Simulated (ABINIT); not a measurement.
# CaF2 (Fluorite): a self-consistent loop beyond G0W0, cycle by cycle, part 3 of 3

Aim: iterate the self-energy on CaF2 (Fluorite) and follow the gap from cycle to cycle.

ABINIT 10.8.3; PBE and many-body steps on it, plane waves. Known limits of the many-body steps: not at the basis limit; coarse k mesh.

So far. Step 10 (evGW, cycle 1): Against G0W0 in ABINIT (4×4×4 mesh, 118 bands, screening to 163.3 eV, Godby-Needs plasmon pole), the gap moves by +1.375 eV. Step 13 (evGW, cycle 2): Against the cycle before, the gap moves by +0.101 eV.

### Step 14. Screening, 4×4×4 mesh, 118 bands, screening to 163.3 eV

This step: RPA screening on PBE, plane waves, norm-conserving pseudopotentials.

Input file run.abi:

```
acell 3*1.0 Angstrom
rprim 
  -0.000000000000 2.731000000000 2.731000000000
  2.731000000000 0.000000000000 2.731000000000
  2.731000000000 2.731000000000 -0.000000000000
ntypat 2
znucl 20 9
natom 3
typat 1 2 2
xred 
  0.000000000000 0.000000000000 0.000000000000
  0.250000000000 0.250000000000 0.250000000000
  0.750000000000 0.750000000000 0.750000000000
pp_dirpath "pseudos"
pseudos "Ca.upf, F.upf"
ecut 36
ngkpt 4 4 4
nshiftk 1
shiftk 0 0 0
kptopt 1
chksymbreak 0
istwfk *1
occopt 1
irdwfk 1
optdriver 3
nband 118
ecuteps 6
inclvkb 2
awtr 1
symchi 1
gwcalctyp 10
mbpt_sciss 5.754 eV
nqptdm 1
qptdm 
  0 0 0
indata_prefix "in"
outdata_prefix "out"
tmpdata_prefix "tmp"
```

The run is started by

```bash
> OMP_NUM_THREADS=1 mpirun -n 8 abinit run.abi > log
```

Log:

```text
.Version 10.8.3 of ABINIT. v10.8.2 released Aug 2026.

 Symmetries : space group Fm -3 m (#225); Bravais cF (face-center cubic)
[... echo of the input left out ...]
== DATASET  1 ==================================================================
-   mpi_nproc: 8, omp_nthreads: 1 (-1 if OMP is not activated)

--- !DatasetInfo
iteration_state: {dtset: 1, }
dimensions: {natom: 3, nkpt: 8, mband: 118, nsppol: 1, nspinor: 1, nspden: 1, mpw: 2874, }
cutoff_energies: {ecut:  36.0, pawecutdg:  -1.0, }
[...]
[... chi0 elements left out ...]
 For q-point:  0.000010 0.000020 0.000030
  dielectric constant =   1.8659
  dielectric constant without local fields =   1.9882

  Average fulfillment of the sum rule on Im[epsilon] for q-point    1 :     74.51  [%]
[... wings left out ...]
== END DATASET(S) ==============================================================
================================================================================

 -outvars: echo values of variables after computation  --------
           etotal      0.0000000000E+00
            nband         118
             nkpt           8
          spgroup         225
 [... the other variables as echoed above ...]

 Calculation completed.
```

It took 3.2 s on 8 MPI ranks of Intel Xeon 6975P-C (Granite Rapids), shared host; peak memory 1.4 GiB; 23 s of CPU time.

This step gave:

| Item | Value |
| --- | --- |
| ε∞ with local fields, on this mesh, along the program's q direction | 1.866 |
| the same without local fields | 1.988 |
| plasma frequency | 28.50 eV |
| plane waves in the screening matrix | 181 |

This screening uses the functional's bands under a rigid shift, the mean opening of the cycle before.

### Step 15. Screening, 4×4×4 mesh, 118 bands, screening to 163.3 eV

This step: RPA screening on PBE from quasiparticle energies, plane waves, norm-conserving pseudopotentials.

run.abi, as its differences from that of step 14:

```diff
@@ -30,7 +30,13 @@
 symchi 1
+irdqps 1
 gwcalctyp 10
-mbpt_sciss 5.754 eV
-nqptdm 1
+nqptdm 7
 qptdm 
-  0 0 0
+  0.2500000000 0.0000000000 0.0000000000
+  0.5000000000 0.0000000000 0.0000000000
+  0.2500000000 0.2500000000 0.0000000000
+  0.5000000000 0.2500000000 0.0000000000
+  -0.2500000000 0.2500000000 0.0000000000
+  0.5000000000 0.5000000000 0.0000000000
+  -0.2500000000 0.5000000000 0.2500000000
 indata_prefix "in"
```

Input file mrgscr.stdin:

```
2
merged
q0_SCR
out_SCR
1
```

The run is started by

```bash
> OMP_NUM_THREADS=1 mpirun -n 8 abinit run.abi > log; mrgscr < mrgscr.stdin
```

Log:

```text
.Version 10.8.3 of ABINIT. v10.8.2 released Aug 2026.

 Symmetries : space group Fm -3 m (#225); Bravais cF (face-center cubic)
[... echo of the input left out ...]
== DATASET  1 ==================================================================
-   mpi_nproc: 8, omp_nthreads: 1 (-1 if OMP is not activated)

--- !DatasetInfo
iteration_state: {dtset: 1, }
dimensions: {natom: 3, nkpt: 8, mband: 118, nsppol: 1, nspinor: 1, nspden: 1, mpw: 2874, }
cutoff_energies: {ecut:  36.0, pawecutdg:  -1.0, }
[...]
q-point number  1        q = ( 0.250000, 0.000000, 0.000000) [r.l.u.]
--------------------------------------------------------------------------------
[... chi0 elements left out ...]
  Average fulfillment of the sum rule on Im[epsilon] for q-point    2 :     84.22  [%]

--------------------------------------------------------------------------------
  q-point number  2        q = ( 0.500000, 0.000000, 0.000000) [r.l.u.]
--------------------------------------------------------------------------------
[... chi0 elements left out ...]
  Average fulfillment of the sum rule on Im[epsilon] for q-point    3 :     77.97  [%]

 [... 5 further q-points ...]
```

Wall time 9.5 s (8 MPI ranks); peak memory 1.3 GiB; 74 s of CPU time.

This step gave:

```yaml
plasma_frequency: 28.50 eV
plane_waves_in_the_screening_matrix: 181
```

This screening reads the quasiparticle levels of the cycle before.

### Step 16. evGW, cycle 3

This step: evGW on PBE, plane waves, norm-conserving pseudopotentials.

run.abi, as its differences from that of step 15:

```diff
@@ -24,12 +24,10 @@
 irdwfk 1
-optdriver 3
+optdriver 4
 nband 118
-ecuteps 6
-inclvkb 2
-awtr 1
-symchi 1
-irdqps 1
 gwcalctyp 10
-nqptdm 7
-qptdm 
+ecutsigx 36
+symsigma 1
+nkptgw 8
+kptgw 
+  0.0000000000 0.0000000000 0.0000000000
   0.2500000000 0.0000000000 0.0000000000
@@ -41,2 +39,15 @@
   -0.2500000000 0.5000000000 0.2500000000
+bdgw 
+  7 18
+  7 18
+  7 18
+  7 18
+  7 18
+  7 18
+  7 18
+  7 18
+ecuteps 6
+irdscr 1
+ppmodel 1
+irdqps 1
 indata_prefix "in"
```

The run is started by

```bash
> OMP_NUM_THREADS=1 mpirun -n 8 abinit run.abi > log
```

Log:

```text
.Version 10.8.3 of ABINIT. v10.8.2 released Aug 2026.

 Symmetries : space group Fm -3 m (#225); Bravais cF (face-center cubic)
[... echo of the input left out ...]
== DATASET  1 ==================================================================
-   mpi_nproc: 8, omp_nthreads: 1 (-1 if OMP is not activated)

--- !DatasetInfo
iteration_state: {dtset: 1, }
dimensions: {natom: 3, nkpt: 8, mband: 118, nsppol: 1, nspinor: 1, nspden: 1, mpw: 2874, }
cutoff_energies: {ecut:  36.0, pawecutdg:  -1.0, }
[...]
.  kptgw no:  3; Maximum DeltaE = (   0.004  -0.000) for band index:  5
[...]
.  kptgw no:  7; Maximum DeltaE = (   0.003  -0.000) for band index:  1
.  kptgw no:  8; Maximum DeltaE = (  -0.006   0.000) for band index: 12

== END DATASET(S) ==============================================================
================================================================================

 -outvars: echo values of variables after computation  --------
           etotal      0.0000000000E+00
            nband         118
             nkpt           8
          spgroup         225
 [... the other variables as echoed above ...]

 Calculation completed.
```

Wall time 38 s (8 MPI ranks); peak memory 1.9 GiB; 5.1 min of CPU time.

This step gave:

* quasiparticle gap on the mesh: 11.75 eV
* gap of the density functional on the mesh: 7.332 eV
* k of the valence top: 0.5, 0.5, 0
* k of the conduction bottom: 0, 0, 0
* least direct quasiparticle gap on the computed points: 12.08 eV

Against the cycle before, the gap moves by +0.011 eV.

### Step 17. Screening, 4×4×4 mesh, 118 bands, screening to 163.3 eV

This step: RPA screening on PBE, plane waves, norm-conserving pseudopotentials.

Input file run.abi:

```
acell 3*1.0 Angstrom
rprim 
  -0.000000000000 2.731000000000 2.731000000000
  2.731000000000 0.000000000000 2.731000000000
  2.731000000000 2.731000000000 -0.000000000000
ntypat 2
znucl 20 9
natom 3
typat 1 2 2
xred 
  0.000000000000 0.000000000000 0.000000000000
  0.250000000000 0.250000000000 0.250000000000
  0.750000000000 0.750000000000 0.750000000000
pp_dirpath "pseudos"
pseudos "Ca.upf, F.upf"
ecut 36
ngkpt 4 4 4
nshiftk 1
shiftk 0 0 0
kptopt 1
chksymbreak 0
istwfk *1
occopt 1
irdwfk 1
optdriver 3
nband 118
ecuteps 6
inclvkb 2
awtr 1
symchi 1
gwcalctyp 10
mbpt_sciss 5.764 eV
nqptdm 1
qptdm 
  0 0 0
indata_prefix "in"
outdata_prefix "out"
tmpdata_prefix "tmp"
```

Log:

```text
.Version 10.8.3 of ABINIT. v10.8.2 released Aug 2026.

 Symmetries : space group Fm -3 m (#225); Bravais cF (face-center cubic)
[... echo of the input left out ...]
== DATASET  1 ==================================================================
-   mpi_nproc: 8, omp_nthreads: 1 (-1 if OMP is not activated)

--- !DatasetInfo
iteration_state: {dtset: 1, }
dimensions: {natom: 3, nkpt: 8, mband: 118, nsppol: 1, nspinor: 1, nspden: 1, mpw: 2874, }
cutoff_energies: {ecut:  36.0, pawecutdg:  -1.0, }
[...]
[... chi0 elements left out ...]
 For q-point:  0.000010 0.000020 0.000030
  dielectric constant =   1.8656
  dielectric constant without local fields =   1.9877

  Average fulfillment of the sum rule on Im[epsilon] for q-point    1 :     74.53  [%]
[... wings left out ...]
== END DATASET(S) ==============================================================
================================================================================

 -outvars: echo values of variables after computation  --------
           etotal      0.0000000000E+00
            nband         118
             nkpt           8
          spgroup         225
 [... the other variables as echoed above ...]

 Calculation completed.
```

It took 3.1 s on 8 MPI ranks; peak memory 1.4 GiB; 23 s of CPU time.

Numbers from this step:

* ε∞ with local fields, on this mesh, along the program's q direction: 1.866
* the same without local fields: 1.988
* plasma frequency: 28.50 eV
* plane waves in the screening matrix: 181

This screening uses the functional's bands under a rigid shift, the mean opening of the cycle before.

### Step 18. Screening, 4×4×4 mesh, 118 bands, screening to 163.3 eV

This step: RPA screening on PBE from quasiparticle energies, plane waves, norm-conserving pseudopotentials.

run.abi, as its differences from that of step 17:

```diff
@@ -30,7 +30,13 @@
 symchi 1
+irdqps 1
 gwcalctyp 10
-mbpt_sciss 5.764 eV
-nqptdm 1
+nqptdm 7
 qptdm 
-  0 0 0
+  0.2500000000 0.0000000000 0.0000000000
+  0.5000000000 0.0000000000 0.0000000000
+  0.2500000000 0.2500000000 0.0000000000
+  0.5000000000 0.2500000000 0.0000000000
+  -0.2500000000 0.2500000000 0.0000000000
+  0.5000000000 0.5000000000 0.0000000000
+  -0.2500000000 0.5000000000 0.2500000000
 indata_prefix "in"
```

mrgscr.stdin is that of step 15.

The run is started by

```bash
> OMP_NUM_THREADS=1 mpirun -n 8 abinit run.abi > log; mrgscr < mrgscr.stdin
```

Log:

```text
.Version 10.8.3 of ABINIT. v10.8.2 released Aug 2026.

 Symmetries : space group Fm -3 m (#225); Bravais cF (face-center cubic)
[... echo of the input left out ...]
== DATASET  1 ==================================================================
-   mpi_nproc: 8, omp_nthreads: 1 (-1 if OMP is not activated)

--- !DatasetInfo
iteration_state: {dtset: 1, }
dimensions: {natom: 3, nkpt: 8, mband: 118, nsppol: 1, nspinor: 1, nspden: 1, mpw: 2874, }
cutoff_energies: {ecut:  36.0, pawecutdg:  -1.0, }
[...]
q-point number  1        q = ( 0.250000, 0.000000, 0.000000) [r.l.u.]
--------------------------------------------------------------------------------
[... chi0 elements left out ...]
  Average fulfillment of the sum rule on Im[epsilon] for q-point    2 :     84.24  [%]

--------------------------------------------------------------------------------
  q-point number  2        q = ( 0.500000, 0.000000, 0.000000) [r.l.u.]
--------------------------------------------------------------------------------
[... chi0 elements left out ...]
  Average fulfillment of the sum rule on Im[epsilon] for q-point    3 :     77.98  [%]

 [... 5 further q-points ...]
```

It took 9.8 s on 8 MPI ranks; peak memory 1.2 GiB; 77 s of CPU time.

Numbers from this step:

```yaml
plasma_frequency: 28.50 eV
plane_waves_in_the_screening_matrix: 181
```

This screening reads the quasiparticle levels of the cycle before.

### Step 19. evGW, cycle 4

This step: evGW on PBE, plane waves, norm-conserving pseudopotentials.

run.abi, as its differences from that of step 18:

```diff
@@ -24,12 +24,10 @@
 irdwfk 1
-optdriver 3
+optdriver 4
 nband 118
-ecuteps 6
-inclvkb 2
-awtr 1
-symchi 1
-irdqps 1
 gwcalctyp 10
-nqptdm 7
-qptdm 
+ecutsigx 36
+symsigma 1
+nkptgw 8
+kptgw 
+  0.0000000000 0.0000000000 0.0000000000
   0.2500000000 0.0000000000 0.0000000000
@@ -41,2 +39,15 @@
   -0.2500000000 0.5000000000 0.2500000000
+bdgw 
+  7 18
+  7 18
+  7 18
+  7 18
+  7 18
+  7 18
+  7 18
+  7 18
+ecuteps 6
+irdscr 1
+ppmodel 1
+irdqps 1
 indata_prefix "in"
```

The run is started by

```bash
> OMP_NUM_THREADS=1 mpirun -n 8 abinit run.abi > log
```

Log:

```text
.Version 10.8.3 of ABINIT. v10.8.2 released Aug 2026.

 Symmetries : space group Fm -3 m (#225); Bravais cF (face-center cubic)
[... echo of the input left out ...]
== DATASET  1 ==================================================================
-   mpi_nproc: 8, omp_nthreads: 1 (-1 if OMP is not activated)

--- !DatasetInfo
iteration_state: {dtset: 1, }
dimensions: {natom: 3, nkpt: 8, mband: 118, nsppol: 1, nspinor: 1, nspden: 1, mpw: 2874, }
cutoff_energies: {ecut:  36.0, pawecutdg:  -1.0, }
[...]
.  kptgw no:  3; Maximum DeltaE = (   0.000   0.000) for band index:  1
[...]
.  kptgw no:  7; Maximum DeltaE = (   0.000   0.000) for band index:  2
.  kptgw no:  8; Maximum DeltaE = (  -0.001  -0.000) for band index: 12

== END DATASET(S) ==============================================================
================================================================================

 -outvars: echo values of variables after computation  --------
           etotal      0.0000000000E+00
            nband         118
             nkpt           8
          spgroup         225
 [... the other variables as echoed above ...]

 Calculation completed.
```

The job ended after 39 s (8 MPI ranks; peak memory 1.9 GiB).

Numbers from this step:

```
quasiparticle gap on the mesh                         : 11.76 eV
gap of the density functional on the mesh             : 7.332 eV
k of the valence top                                  : 0.5, 0.5, 0
k of the conduction bottom                            : 0, 0, 0
least direct quasiparticle gap on the computed points : 12.08 eV
```

Against the cycle before, the gap moves by +0.001 eV.

### Step 20. Side by side

Times are wall times on 8 MPI ranks of Intel Xeon 6975P-C (Granite Rapids), shared host, good to a factor of about two. A run's time includes the screening step that it read.

| run | mesh | bands | screening cutoff (eV) | DFT gap (eV) | gap on the mesh (eV) | direct (eV) | ε∞ used | time |
| --- | --- | --- | --- | --- | --- | --- | --- | --- |
| G0W0 | 4×4×4 | 118 | 163.3 | 7.332 | 10.268 | 10.590 | 2.18 | 15 s |
| evGW0, cycle 1 | 4×4×4 | 118 | 163.3 | 7.332 | 10.835 | 11.171 | 2.18 | 49 s |
| evGW0, cycle 2 | 4×4×4 | 118 | 163.3 | 7.332 | 10.787 | 11.110 | 2.18 | 50 s |
| evGW0, cycle 3 | 4×4×4 | 118 | 163.3 | 7.332 | 10.779 | 11.104 | 2.18 | 49 s |
| evGW, cycle 1 | 4×4×4 | 118 | 163.3 | 7.332 | 11.643 | 11.970 | 1.91 | 52 s |
| evGW, cycle 2 | 4×4×4 | 118 | 163.3 | 7.332 | 11.744 | 12.070 | 1.87 | 52 s |
| evGW, cycle 3 | 4×4×4 | 118 | 163.3 | 7.332 | 11.755 | 12.082 | 1.87 | 51 s |
| evGW, cycle 4 | 4×4×4 | 118 | 163.3 | 7.332 | 11.756 | 12.082 | 1.87 | 51 s |

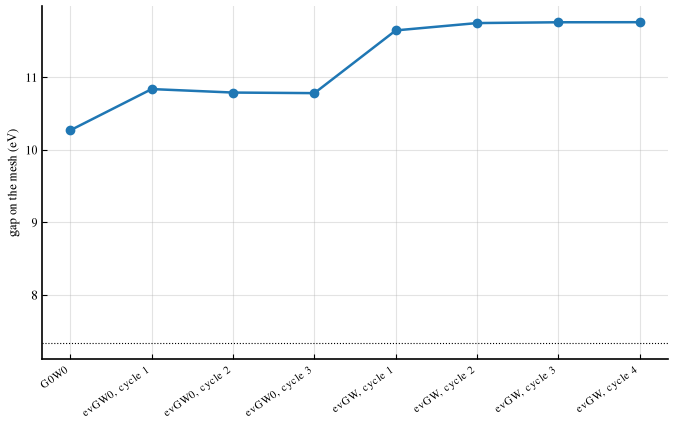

The gap through the cycles; the dotted line is the starting gap.

### Step 21. Results

```yaml
g0w0: 10.268 eV
evgw0_cycle_1: 10.835 eV
evgw0_cycle_2: 10.787 eV
evgw0_cycle_3: 10.779 eV
evgw_cycle_1: 11.643 eV
evgw_cycle_2: 11.744 eV
evgw_cycle_3: 11.755 eV
evgw_cycle_4: 11.756 eV
known_limits: not at the basis limit; coarse k mesh
```

**Reading.** Only the bands that the input lists are updated; the others, empty or deep, keep the functional's energies or take a rigid shift. The evGW loop starts from the last levels of evGW0, so its cycles and time come on top of those. evGW0 ends at 10.78 eV, +0.51 eV from G0W0, after 3 cycles that took 1.9 min beside the first screening; the last moved the gap by 0.008 eV. evGW ends at 11.76 eV, +1.49 eV from G0W0, after 4 cycles that took 3.4 min beside the first screening; the last moved the gap by 0.001 eV. The first cycle of evGW0 takes the full correction, without the factor Z, so it overshoots the one-shot value. Bands and cutoff are finite, so the gap is not at the basis limit. The miss can reach some tenths of an eV and take either sign; the mesh is an error of its own. The 4×4×4 mesh is coarse for this cell, which bears on the long-range parts of exchange and screening. In the updated screening the q = 0 part is built from Kohn-Sham bands under a rigid shift, the other q from the quasiparticle levels.

[Paths, hosts, dates, memory and timing lines, banners, echoed tables and standing remarks are left out of the program output.]

[Logs are printed without paths, hosts, clocks, repeated set-up lines and the standing remarks that a program may print on its own settings, such as how far it seeks lower states.]

[Runs of the session that timed out or met a known fault of the program may be left out.]

[Hosts, paths, dates, database ids (printed as entryN), source tags and the programs' standing remarks are cut or masked in the printed files.]

[G0W0 gaps are taken among the corrected bands and points alone; a level outside them can change the order at an edge.]

[Where the unnamed code stands beside ABINIT at settings called matched, ABINIT's density can come from a denser mesh and the files from another edition; pairs whose starting gaps differed by over 0.03 eV were left out, so agreement reads better than it is.]
